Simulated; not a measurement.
# RuSe₂: crystal structure

RuSe₂ (space group Pa3̄, No. 205), a = 5.998 Å. This is the relaxed structure, by PBE.

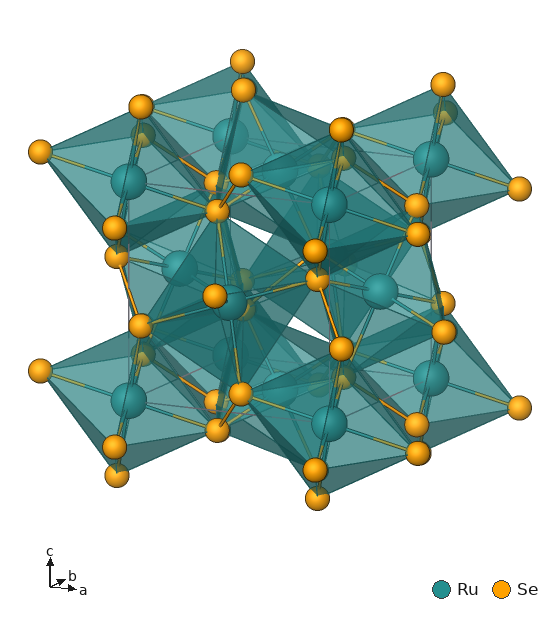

The Ru atoms sit inside the shaded polyhedra. Thin lines mark the conventional cell. Atoms beyond the cell are drawn where they complete the neighbours of those inside.

Each Ru has six Se neighbours, 2.49 Å away, at the corners of an octahedron. The RuSe₆ octahedra share corners with one another. Each Se is bound to three Ru and one Se. Taken together, the bonds run through the whole crystal in three dimensions.

The conventional cell holds 4 formula units in 215.7 Å³, which makes a density of 7.97 g/cm³. The relaxed cell's volume is 3.3 % larger than the measured one.

Run time: 18 s on 4 threads of Arm Neoverse V2, shared host (cell relaxation, PBE, RuSe2, 12 atoms, k-mesh 5×5×5, cutoff 420 eV).
